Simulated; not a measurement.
## Run report: TaN, geometry relaxation (part 1 of 2)

TaN (P-6m2, 2 atoms in the cell), computed with DFT PBE, scalar-relativistic, plane waves, PAW, no spin polarisation.

The structure was made by swapping elements on the sites of another compound; it need not be a known phase. It belongs to a series of runs on one base structure; here: C -> N, W -> Ta on all its sites, cell and atoms relaxed. Figures and captions count atoms from 1; the log counts them from 0 in places.

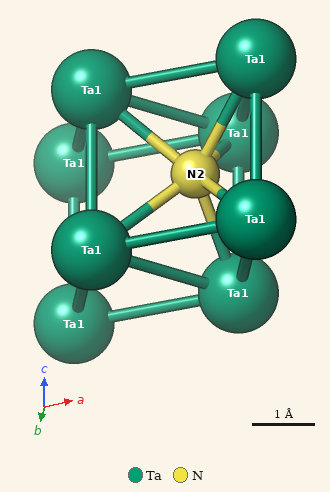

The structure as given in the input (ball-and-stick view of the cell of the calculation, seen at an oblique angle; atoms are numbered from 1 in the order of the input). Near neighbours in the crystal (not all of them lie inside the picture): Ta has 6 N at 2.23 Å and 8 Ta at 2.87 to 2.95 Å; N has 6 Ta at 2.23 Å.

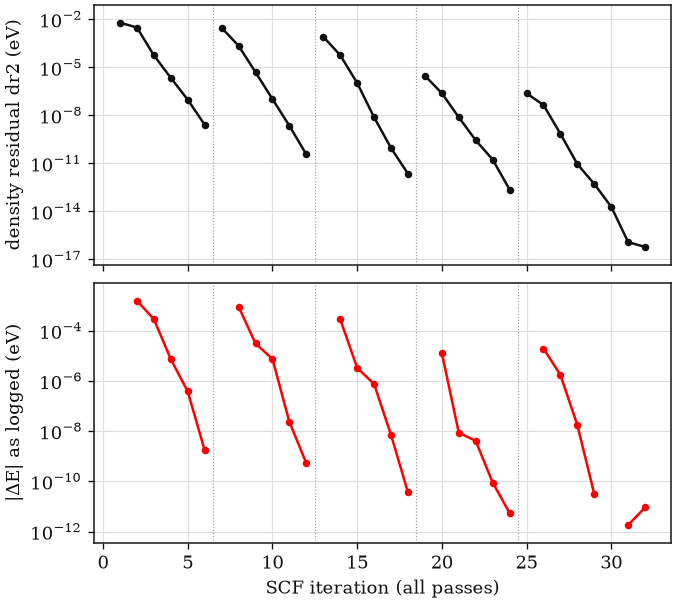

Convergence of the self-consistent field: density residual dr2 and size of the energy change against the SCF iteration. The dotted lines part the SCF passes of the relaxation: geometry steps, rejected trials and re-solves on a re-selected basis. The 5 passes take 6 to 8 iterations each, 32 in all.

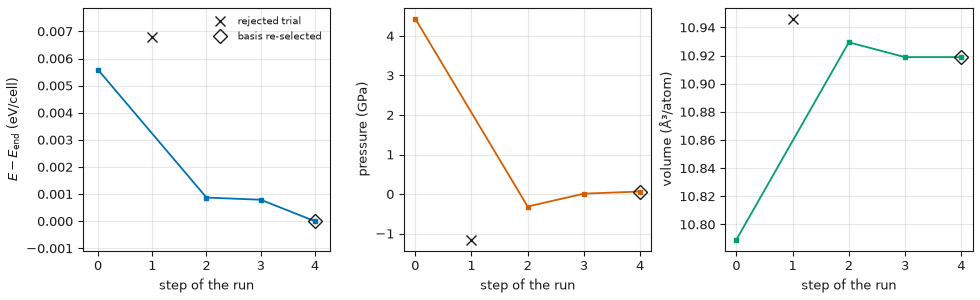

Progress of the relaxation, step by step (the first geometry is step 0 here and step 1 in the log).

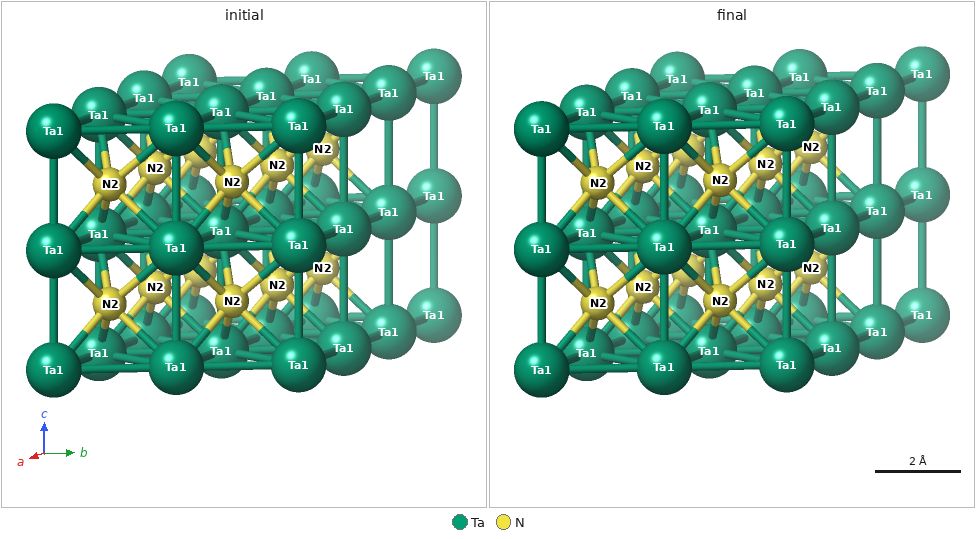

Before (left) and after (right) the relaxation, at one scale (ball-and-stick view of the cell of the calculation, repeated 3 × 2 × 2, seen slightly off an axis). After 3 geometry steps the energy has fallen by 4.8 meV per cell of the calculation. All forces vanish by symmetry, so only the cell relaxes. The pressure goes from 4.44 to 0.07 GPa. The line search rejected the trial step at point 1 (counted from 0) and went back. The atoms keep their places relative to the cell (all moves are under 0.005 Å). The drawn cell changes as follows: a = b 2.946 → 2.950 Å (+0.1 %), c 2.871 → 2.898 Å (+0.9 %); the volume changes by +1.2 %. Among the contacts that change: Ta1–Ta1 2.871 → 2.898 Å, Ta1–N2 2.226 → 2.236 Å. The space group stays P-6m2 (No. 187). A last SCF at the same geometry on a re-selected plane-wave basis shifts the energy by −0.8 meV per cell of the calculation. (Atoms are counted from 1 in the order of the input.)

The input and output of the run follow.

**The input**
```yaml
crystal:
  lattice:
    - [2.9460573665, 0.0, 0.0]
    - [-1.4730286832, 2.5513605204, 0.0]
    - [0.0, 0.0, 2.8708266684]
  atoms:
    - { symbol: Ta, position: [0.0, 0.0, 0.0] }
    - { symbol: "N", position: [0.6666666667, 0.3333333333, 0.5] }
basis:
  ecutwfc: 420
kpoints:
  mp_grid: { grid: [18, 18, 14] }
hamiltonian:
  xc: pbe
scf:
  occupations: { method: gaussian, width: 0.1 }
output:
  forces: true
  stress: true
  eigenvalues: true
relax:
  adjacent_minimum: "off"
  f_tol: 0.01
  max_steps: 60
  cell: { stress_tol: 0.1 }
```

Launched with:
```bash
dft run input.yaml --threads 1 --pin off --max-ram 2560MiB --backend cpu --events-out ev --progress --plain --runs-dir out
```

**The program's output**
```
Engine: dft, x86_64-unknown-linux-gnu
Pseudopotentials: kind: paw
Pseudopotential: Ta, paw, valence charge 13, recommended cutoff 420 eV (normal), Ta.paw
Pseudopotential: N, paw, valence charge 5, recommended cutoff 420 eV (normal), N.paw
Functional definition: PBE
  parameter kappa = 0.804
  parameter beta = 0.06672455060314922
  exchange = pbe_x(kappa = kappa, mu = beta*pi^2/3)
  correlation = pbe_c(beta = beta)
Crystal: 2 atoms, lattice volume = 21.578 Å³
Basis set: ecut = 420 eV, 405 PW (Γ), exchange–correlation on 40×40×40 points (8 copies of the dense FFT grid, shifted against one another)
Bands: 13, of which v1, the nominal top of the filled ones, is band 9 counted from 1 (8 counted from 0)
Symmetry: 12 space group operations
Space group: P-6m2 (ITA 187), of the structure as read, at distance tolerance 2.8e-5 Å
k-points: 296 of 4536 (time reversal used)
Non-local potential: Ta, projectors of the file, l = 0: 3, l = 1: 2, l = 2: 2, l = 3: 1
Non-local potential: N, projectors of the file, l = 0: 2, l = 1: 2, l = 2: 1
PAW form: soft (Blöchl's): semilocal exchange-correlation on the pseudo side does not see the compensation charge
PAW one-centre angular grid: Ta, 590 points (default); XC on 64 Gauss nodes
PAW one-centre angular grid: N, 110 points (default); XC on 64 Gauss nodes
Initial density: superposition of atomic densities (neutral atoms: chi_scale 0, normalization atom), corrected by the library's trained network
Initial wavefunctions: pseudopotential atomic-orbital guess
Functional: x = pbe(κ = 0.804, μ = 0.2195149727645171), c = pbe(β = 0.06672455060314922)
SCF iter   1: F=—  HF=-10318.522011 eV  |F-HF|=—  |Δ(HF+E_count)|=         —  Δρ=7.94e-3  dr2=6.10e-3  ethr=1.77e-3  ⟨swp⟩=5.6  Hψ=19212  notcnv=0
preconditioner: auto → none  [metal: Δε(μ)=0.071 eV  Ē_g=11.039 eV  σ=0.100 eV  W_gap=0.39  n_scr=8 (ndim 8)  ℏωp=25.3 eV  f_vac=0.000  D(μ)=0.05/eV (n_scr^D=0)  sad-step TF]
SCF iter   2: F=—  HF=-10318.523584 eV  |F-HF|=—  |Δ(HF+E_count)|=   1.57e-3  Δρ=4.92e-3  dr2=3.04e-3  ethr=3.39e-5  ⟨swp⟩=2.0  Hψ=7064  notcnv=0
SCF iter   3: F=—  HF=-10318.523870 eV  |F-HF|=—  |Δ(HF+E_count)|=   2.87e-4  Δρ=8.35e-4  dr2=5.58e-5  ethr=1.69e-5  ⟨swp⟩=2.4  Hψ=5786  notcnv=0
SCF iter   4: F=—  HF=-10318.523878 eV  |F-HF|=—  |Δ(HF+E_count)|=   7.34e-6  Δρ=1.23e-4  dr2=2.17e-6  ethr=3.10e-7  ⟨swp⟩=2.0  Hψ=6451  notcnv=0
iter 5 did not close the SCF: its close was put off for the readings that it lacked (scf_convergence_deferred on its scf_iter line)
SCF iter   5: F=-10318.523877 eV  HF=-10318.523877 eV  |F-HF|=4.02e-8  |Δ(HF+E_count)|=   3.78e-7  Δρ=2.15e-5  dr2=9.37e-8  ethr=1.21e-8  ⟨swp⟩=2.2  Hψ=5313  notcnv=0
SCF iter   6: F=-10318.523877 eV  HF=-10318.523877 eV  |F-HF|=3.64e-10  |Δ(HF+E_count)|=   1.71e-9  Δρ=4.79e-6  dr2=2.55e-9  ethr=5.20e-10  ⟨swp⟩=3.0  Hψ=14666  notcnv=0
SCF 1 converged in 6 iterations: F = -10318.523877 eV  dr2 = 2.55e-9
  greatest PAW one-centre occupation: 0.999 electrons in one spin orbital (limit 2), on the Ta atom at site 0 (counted from 0), in its partial waves of l = 0
relax step   1: F+E_penalty+E_count = -10318.52387732 eV  Δ(F+E_penalty+E_count) = +0.000e0 eV  max|allowed force component| = 1.850e-17 eV/Å  Δτ_max = 0.0000 Å  P = +4.439 GPa  Ω = 21.578 Å³  (6 SCF iters, dr2 threshold 1.00e-7 eV, accepted)
Crystal: 2 atoms, lattice volume = 21.893 Å³
Initial density: handed on by an earlier stage of this run
Initial wavefunctions: those handed on with the density
iter 1 solved again at ethr=1.71e-5 eV; its pass at ethr=3.10e-3 eV (dr2=3.07e-3 eV) is discarded
SCF iter   1: F=—  HF=-10318.523607 eV  |F-HF|=—  |Δ(HF+E_count)|=         —  Δρ=3.82e-3  dr2=2.92e-3  ethr=1.71e-5  ⟨swp⟩=1.0  Hψ=25159  notcnv=0
preconditioner: auto → none  [metal: Δε(μ)=0.057 eV  Ē_g=10.891 eV  σ=0.100 eV  W_gap=0.31  n_scr=8 (ndim 8)  ℏωp=25.1 eV  f_vac=0.000  D(μ)=0.05/eV (n_scr^D=0)]
SCF iter   2: F=—  HF=-10318.522694 eV  |F-HF|=—  |Δ(HF+E_count)|=   9.12e-4  Δρ=1.22e-3  dr2=2.20e-4  ethr=1.62e-5  ⟨swp⟩=2.3  Hψ=5317  notcnv=0
SCF iter   3: F=—  HF=-10318.522664 eV  |F-HF|=—  |Δ(HF+E_count)|=   3.09e-5  Δρ=2.53e-4  dr2=4.94e-6  ethr=1.22e-6  ⟨swp⟩=2.2  Hψ=5067  notcnv=0
SCF iter   4: F=—  HF=-10318.522671 eV  |F-HF|=—  |Δ(HF+E_count)|=   7.46e-6  Δρ=3.11e-5  dr2=1.03e-7  ethr=2.74e-8  ⟨swp⟩=2.6  Hψ=5833  notcnv=0
iter 5 did not close the SCF: its close was put off for the readings that it lacked (scf_convergence_deferred on its scf_iter line)
SCF iter   5: F=-10318.522671 eV  HF=-10318.522671 eV  |F-HF|=1.95e-10  |Δ(HF+E_count)|=   2.33e-8  Δρ=4.14e-6  dr2=2.21e-9  ethr=5.73e-10  ⟨swp⟩=2.1  Hψ=5959  notcnv=0
SCF iter   6: F=-10318.522671 eV  HF=-10318.522671 eV  |F-HF|=7.28e-12  |Δ(HF+E_count)|=  5.24e-10  Δρ=5.99e-7  dr2=3.59e-11  ethr=1.23e-11  ⟨swp⟩=1.5  Hψ=11764  notcnv=0
SCF 2 converged in 6 iterations: F = -10318.522671 eV  dr2 = 3.59e-11
relax step   2: F+E_penalty+E_count = -10318.52267103 eV  Δ(F+E_penalty+E_count) = +1.206e-3 eV  max|allowed force component| = 1.573e-16 eV/Å  Δτ_max = 0.0000 Å  P = -1.152 GPa  Ω = 21.893 Å³  energy of the carried Pulay correction = -8.764e-4 eV  (6 SCF iters, dr2 threshold 2.00e-7 eV, rejected (line search))
Crystal: 2 atoms, lattice volume = 21.859 Å³
iter 1 solved again at ethr=3.80e-6 eV; its pass at ethr=3.10e-3 eV (dr2=6.84e-4 eV) is discarded
SCF iter   1: F=—  HF=-10318.528875 eV  |F-HF|=—  |Δ(HF+E_count)|=         —  Δρ=2.00e-3  dr2=8.11e-4  ethr=3.80e-6  ⟨swp⟩=1.9  Hψ=24167  notcnv=0
preconditioner: auto → none  [metal: Δε(μ)=0.068 eV  Ē_g=10.930 eV  σ=0.100 eV  W_gap=0.37  n_scr=8 (ndim 8)  ℏωp=25.1 eV  f_vac=0.000  D(μ)=0.05/eV (n_scr^D=0)]
SCF iter   2: F=—  HF=-10318.528588 eV  |F-HF|=—  |Δ(HF+E_count)|=   2.87e-4  Δρ=6.61e-4  dr2=5.69e-5  ethr=3.80e-6  ⟨swp⟩=2.8  Hψ=6003  notcnv=0
SCF iter   3: F=—  HF=-10318.528591 eV  |F-HF|=—  |Δ(HF+E_count)|=   3.33e-6  Δρ=1.38e-4  dr2=1.05e-6  ethr=3.16e-7  ⟨swp⟩=2.4  Hψ=5392  notcnv=0
SCF iter   4: F=—  HF=-10318.528592 eV  |F-HF|=—  |Δ(HF+E_count)|=   7.49e-7  Δρ=9.95e-6  dr2=7.48e-9  ethr=5.85e-9  ⟨swp⟩=2.5  Hψ=5765  notcnv=0
SCF iter   5: F=—  HF=-10318.528592 eV  |F-HF|=—  |Δ(HF+E_count)|=   7.07e-9  Δρ=1.00e-6  dr2=8.98e-11  ethr=4.16e-11  ⟨swp⟩=2.5  Hψ=6217  notcnv=0
SCF iter   6: F=-10318.528592 eV  HF=-10318.528592 eV  |F-HF|=3.64e-12  |Δ(HF+E_count)|=  3.64e-11  Δρ=1.41e-7  dr2=2.23e-12  ethr=1.00e-12  ⟨swp⟩=4.5  Hψ=12945  notcnv=0
SCF 3 converged in 6 iterations: F = -10318.528592 eV  dr2 = 2.23e-12
relax step   3: F+E_penalty+E_count = -10318.52859208 eV  Δ(F+E_penalty+E_count) = -4.715e-3 eV  max|allowed force component| = 5.551e-17 eV/Å  Δτ_max = 0.0000 Å  P = -0.314 GPa  Ω = 21.859 Å³  energy of the carried Pulay correction = -7.923e-4 eV  (6 SCF iters, accepted)
Crystal: 2 atoms, lattice volume = 21.838 Å³
iter 1 solved again at ethr=1.84e-8 eV; its pass at ethr=3.10e-3 eV (dr2=3.32e-6 eV) is discarded
```

The PBE cell relaxation behind this (2 atoms in its input) took 28 s of wall time on one thread of Intel Xeon Platinum 8559C (Emerald Rapids), with a peak memory of 0.47 GiB. The host was shared, so the time is rough. The program was a development build.
